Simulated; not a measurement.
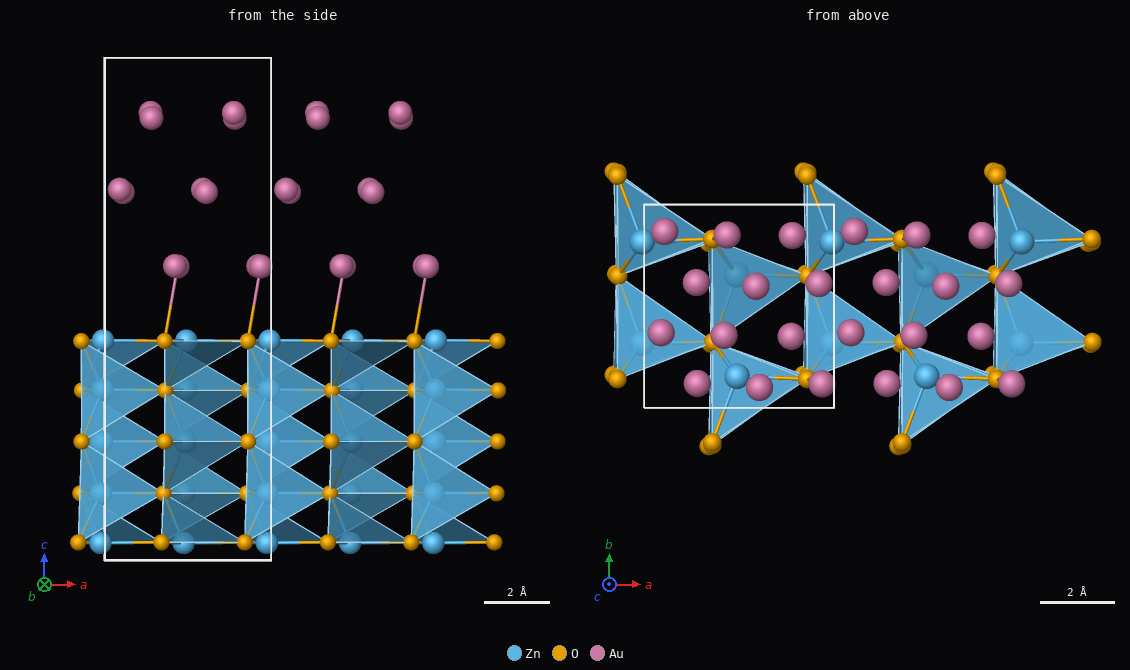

A polyhedral picture of a periodic stack of two materials, seen from the side and from above; the box is the simulation cell in a reduced setting, and 2×1 cells are drawn in the plane (a layer on the cell's face shows at both ends).

Which two materials meet here, and on which planes?

Answer. ZnO (1 1 0) (P6_3mc, 20 atoms) and Au (1 1 1) (Fm-3m, 12 atoms).

Give the in-plane cell and the period of the stack.

Answer. The in-plane vectors are 5.15 and 5.52 Å long, those of ZnO, to which Au is strained; the stack repeats after 15.6 Å.

The atoms and the stacking vector were relaxed with DFT LDA, scalar-relativistic, plane waves, PAW, the in-plane cell held. The two parents, named as they started, are listed structures, not always the stable forms, and thin layers can change their stacking on relaxation.

Cost: the LDA cell relaxation behind this (32 atoms in its input) took 15 min of wall time on 8 threads of Intel Xeon at 2.7 GHz, with a peak memory of 6.2 GiB. The host was shared, and the program was a development build.
